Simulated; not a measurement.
# SrHfO3 (P4mm): how G0W0 depends on its starting point, part 2 of 2

Aim: G0W0 for SrHfO3 (P4mm) on several starting functionals, at one mesh, band count and screening cutoff.

G0W0 on several functionals, plane waves, PAW. Known limits of the many-body steps: not at the basis limit; no spin-orbit coupling; coarse k mesh.

So far. Step 2 (G0W0 on LDA): The gap on the mesh goes from 3.61 eV to 5.38 eV, a correction of +1.78 eV. Between the two edge states, bare exchange in place of the xc potential would open the gap by 10.68 eV, and correlation takes back 8.90 eV.

In doubt: masses and optical values from hybrid runs of this build are listed as unsure (steps 3, 4), which bears on the screening that GW takes from such a start.

### Step 3. G0W0 on HSE06

One-shot GW remembers its start. Another functional's orbitals and levels show by how much.

This step: G0W0 on HSE06, plane waves, PAW; PAW set soft_1.

input.yaml reads:

```yaml
crystal:
  lattice:
    - [4.138109, 0.0, 0.0]
    - [0.0, 4.138109, 0.0]
    - [0.0, 0.0, 4.146736]
  atoms:
    - { symbol: Sr, position: [0.5, 0.5, 0.514816] }
    - { symbol: Hf, position: [0.0, 0.0, 0.992819] }
    - { symbol: O, position: [0.5, 0.0, 0.975217] }
    - { symbol: O, position: [0.0, 0.5, 0.975217] }
    - { symbol: O, position: [0.0, 0.0, 0.485932] }
kpoints:
  mp_grid: { grid: [4, 4, 4] }
hamiltonian:
  xc: hse06
  pseudopotentials: { kind: paw, paw: { folder: soft_1 } }
scf:
  occupations: { method: fixed }
gw:
  n_empty_bands: 261
  ecut_chi: 138
  qp_bands: [v2, c2]
  qp_kpoints: band_edges
  screening: { model: contour_deformation }
```

The run is started by

```sh
$ dft run input.yaml --threads 3 --pin off --max-ram 92160MiB --backend cuda --events-out ev --progress --plain --runs-dir out --devices 1 --max-vram 13GiB
```

Numbers of over 12 decimals in the logs are rounded to 6 here.

The program printed:

```text
GPUs: using 1 of 1 available (devices: 1).
[...]
davidson cushion auto → on  (no smearing: the cushion is to keep the highest requested band from converging to the state above it; pin scf.eigensolver.cushion to override)
[...]
GPU FFT provider: cuFFT
GPU libraries: cuBLAS 13.8.2, cuFFT 12.4.0, cuSOLVER 12.3.4
Crystal: 5 atoms, lattice volume = 71.008 Å³
Basis set: ecut = 420 eV, 1357 PW (Γ)
Bands: 33, of which v1, the nominal top of the filled ones, is band 27 counted from 1 (26 counted from 0)
Symmetry: 8 space group operations
[...]
k-points: 18 of 64 (time reversal used)
[...]
GPU buffer pool allocated for 27000 grid points (all kernels)
[...]
SCF iter   1: F=—  HF=-20978.569279 eV  |F-HF|=—  |Δ(HF+E_count)|=         —  Δρ=7.96e-2  dr2=3.67e0  ethr=1.00e-1  ⟨swp⟩=6.8  Hψ=1826  notcnv=0
[...]
SCF iter   6: F=-20977.813725 eV  HF=-20977.813794 eV  |F-HF|=6.88e-5  |Δ(HF+E_count)|=   9.41e-4  Δρ=6.19e-4  dr2=2.10e-4  ethr=3.21e-6  ⟨swp⟩=4.1  Hψ=1736  notcnv=0  defer=1
SCF 1 stopped early in 6 iterations: F = -20977.813725 eV  dr2 = 2.10e-4
[...]
GPU FFT provider: cuFFT
GPU libraries: cuBLAS 13.8.2, cuFFT 12.4.0, cuSOLVER 12.3.4
[...]
GPU buffer pool allocated for 27000 grid points (all kernels)
[...]
Free energy (F): -20980.300247 eV
Frozen-core exchange: fock
[...]
Internal energy: -20980.300247 eV  (E = F + TS)
E sigma→0 (E₀):  -20980.300247 eV
Fermi energy:    9.099907 eV
[...]
--- Band table (eV; the first three rows and the last of 18) ---
  k-point 0: bands = [... 23 lower, 8.0542, 8.7645, 8.7645, 8.7820, 14.4295, 14.5054, 14.5054]
  k-point 1: bands = [... 23 lower, 7.5626, 7.7134, 8.6369, 8.6369, 14.6806, 15.7890, 15.7890]
  k-point 2: bands = [... 23 lower, 7.0503, 7.4271, 8.5642, 8.5642, 15.0024, 17.2588, 17.3903]
  k-point 17: bands = [... 23 lower, 5.4691, 9.0738, 9.0999, 9.0999, 16.9497, 16.9497, 16.9685]
  guard bands above this table: 3 of the run's 33 bands. The solve was not asked for them (output.publish_guard_bands: true or output.eigenvalues: true publishes all)
[...]
0    26      8.7645   -27.4166     4.0926   -23.2495  0.7956     8.6900     8.6901  root
     0    27      8.7820   -27.5038     4.1084   -23.3241  0.7957     8.7107     8.7107  root
     0    28     14.4295    -9.3632    -4.2015   -14.1593  0.8520    15.0262    15.0240  root
     0    29     14.5054    -9.4425    -4.1898   -14.2306  0.8515    15.1059    15.1037  root
     1    26      8.6369   -27.3654     4.1069   -23.1735  0.7956     8.5519     8.5519  root
     1    27      8.6369   -27.3654     4.1069   -23.1735  0.7956     8.5519     8.5519  root
     1    28     14.6806    -9.6568    -4.2679   -14.5300  0.8500    15.2882    15.2859  root
     1    29     15.7890   -10.7493    -4.2332   -15.6873  0.8396    16.4973    16.4938  root
[...]
17    26      9.0999   -25.7030     3.9746   -21.6653  0.7892     9.0368     9.0368  root
    17    27      9.0999   -25.7030     3.9746   -21.6653  0.7892     9.0368     9.0368  root
    17    28     16.9497    -7.2799    -4.1758   -12.1378  0.8561    17.6349    17.6318  root
    17    29     16.9497    -7.2799    -4.1758   -12.1378  0.8561    17.6349    17.6318  root
```

Elapsed: 47 s, on 1 × NVIDIA H100 80GB HBM3 (shared by 6 runs) with 3 threads of AMD EPYC 7R13 (Zen 3), shared host; peak memory 1.6 GiB; 43 s of CPU time.

Numbers from this step:

```yaml
bands_summed: 288
rpa_eps_infinity_on_this_mesh_eigenvalues: 3.426, 3.426, 3.426
plane_waves_in_the_screening_matrix: 251
q_points_in_the_mesh: 64
g0w0_gap_on_the_mesh: 5.987 eV
k_of_the_valence_top: -0.5, -0.5, -0.5
k_of_the_conduction_bottom: 0, 0, 0
starting_gap_on_the_mesh: 5.330 eV
z_at_the_valence_top: 0.7892
z_at_the_conduction_bottom: 0.8520
least_direct_g0w0_gap_on_the_computed_points: 6.313 eV
```

Against the run with 4×4×4 mesh, 261 empty bands, screening to 138 eV, PAW set soft_1 files on LDA, the gap moves by +0.60 eV, while the start moved by +1.72 eV.

### Step 4. G0W0 on PBE0

This step: G0W0 on PBE0, plane waves, PAW; PAW set soft_1.

input.yaml: that of step 3 with these lines changed.

```diff
@@ -14,3 +14,3 @@
 hamiltonian:
-  xc: hse06
+  xc: pbe0
   pseudopotentials: { kind: paw, paw: { folder: soft_1 } }
```

The program printed:

```text
GPUs: using 1 of 1 available (devices: 1).
[...]
GPU FFT provider: cuFFT
GPU libraries: cuBLAS 13.8.2, cuFFT 12.4.0, cuSOLVER 12.3.4
Crystal: 5 atoms, lattice volume = 71.008 Å³
Basis set: ecut = 420 eV, 1357 PW (Γ)
Bands: 33, of which v1, the nominal top of the filled ones, is band 27 counted from 1 (26 counted from 0)
Symmetry: 8 space group operations
[...]
k-points: 18 of 64 (time reversal used)
[...]
1    28     15.0449    -9.6327    -4.1614   -14.1290  0.8579    15.3804    15.3798  root
     1    29     16.1652   -10.7155    -4.1232   -15.2686  0.8483    16.5961    16.5950  root
[...]
17    26      8.7055   -25.7054     3.8417   -22.0687  0.7998     8.9102     8.9106  root
    17    27      8.7055   -25.7054     3.8417   -22.0687  0.7998     8.9102     8.9106  root
    17    28     17.3172    -7.2700    -4.0645   -11.7567  0.8639    17.7404    17.7394  root
    17    29     17.3172    -7.2700    -4.0645   -11.7567  0.8639    17.7404    17.7394  root
[key lines of the parts left out:]
Free energy (F): -20978.087187 eV
Fermi energy:    8.705495 eV
```

The job ended after 51 s (1 × NVIDIA H100 80GB HBM3 (shared by 6 runs) with 3 threads; peak memory 1.7 GiB; 58 s of CPU time).

Numbers from this step:

- bands summed: 288
- RPA ε∞ on this mesh (eigenvalues): 3.261, 3.262, 3.262
- plane waves in the screening matrix: 251
- G0W0 gap on the mesh: 6.206 eV
- k of the valence top: -0.5, -0.5, -0.5
- k of the conduction bottom: 0, 0, 0
- starting gap on the mesh: 6.086 eV
- least direct G0W0 gap on the computed points: 6.533 eV

Against the run with 4×4×4 mesh, 261 empty bands, screening to 138 eV, PAW set soft_1 files on HSE06, the gap moves by +0.22 eV, while the start moved by +0.76 eV.

### Step 5. Side by side

All on the 4×4×4 mesh with 261 empty bands and screening to 138 eV. Times are wall times on 1 × NVIDIA H100 80GB HBM3 (shared by 6 runs) with 3 threads of AMD EPYC 7R13 (Zen 3), shared host, good to a factor of about two.

```
start  starting gap (eV)  shift (eV)  G0W0 gap (eV)  RPA ε∞ (harmonic mean)  Z (valence, conduction)  time
  LDA               3.61       +1.78           5.38                    4.41               0.75, 0.82  22 s
HSE06               5.33       +0.66           5.99                    3.43               0.79, 0.85  47 s
 PBE0               6.09       +0.12           6.21                    3.26               0.80, 0.86  51 s
```

How the two edges are built up, in eV (the quasiparticle level is the starting level plus Σx plus Σc less Vxc):

```
  run               edge  start      Σx     Σc     Vxc     Z     QP
  LDA        valence top   9.74  -25.60   4.34  -20.70  0.75   9.18
  LDA  conduction bottom  13.35   -9.74  -4.56  -15.53  0.82  14.57
HSE06        valence top   9.10  -25.70   3.97  -21.67  0.79   9.04
HSE06  conduction bottom  14.43   -9.36  -4.20  -14.16  0.85  15.02
 PBE0        valence top   8.71  -25.71   3.84  -22.07  0.80   8.91
 PBE0  conduction bottom  14.79   -9.34  -4.10  -13.76  0.86  15.12
```

For a hybrid start, Vxc holds its share of exact exchange.

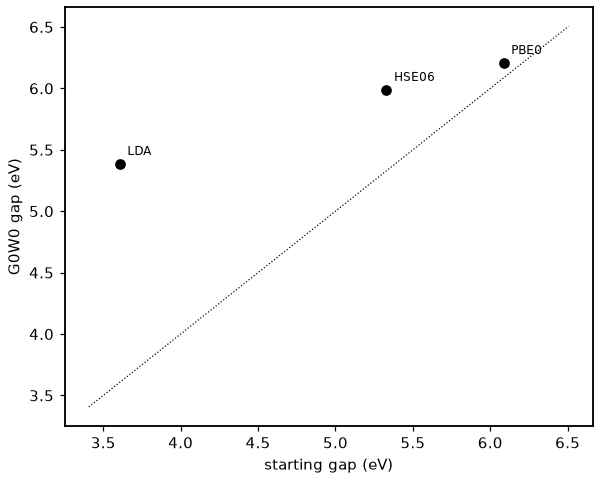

G0W0 gap against starting gap; on the dotted line the correction would vanish.

### Step 6. Results

| Item | Value |
| --- | --- |
| G0W0@LDA | 5.38 eV (start 3.61 eV) |
| G0W0@HSE06 | 5.99 eV (start 5.33 eV) |
| G0W0@PBE0 | 6.21 eV (start 6.09 eV) |
| known limits | not at the basis limit; no spin-orbit coupling; coarse k mesh |

What this shows: The starting gaps span 2.48 eV and the G0W0 gaps 0.82 eV. Between LDA and PBE0, 0.82 eV of the 2.48 eV survives, 33 %. PBE0 screens less than LDA (ε∞ 3.26 against 4.41). Of the 0.82 eV by which its G0W0 gap is higher, the correlation part gives +0.96 eV, and exchange with the one-particle terms, which follow the orbitals, −0.14 eV. The smallest correction, +0.12 eV, is on PBE0, the start nearest to reproducing itself. Bands and cutoff are finite, so the gap is not at the basis limit. The miss can reach some tenths of an eV and take either sign; the mesh is an error of its own. The 4×4×4 mesh is coarse for this cell (its supercell is 17 Å along the shortest edge). The RPA ε∞ on it, from the LDA start, is 4.41; such meshes misread the long-range screening, most where the gap is narrow. The many-body steps are scalar-relativistic: spin-orbit coupling is not in them.

[Paths, hosts, dates, memory and timing lines, banners, echoed tables and standing remarks are left out of the program output.]

[Logs are printed without paths, hosts, clocks, repeated set-up lines and the standing remarks that a program may print on its own settings, such as how far it seeks lower states.]

[Runs of the session that timed out or met a known fault of the program may be left out.]

[Cells called generated may have been cut or substituted from an entry of the Crystallography Open Database or the Materials Project.]

[Hosts, paths, dates, database ids (printed as entryN), source tags and the programs' standing remarks are cut or masked in the printed files.]
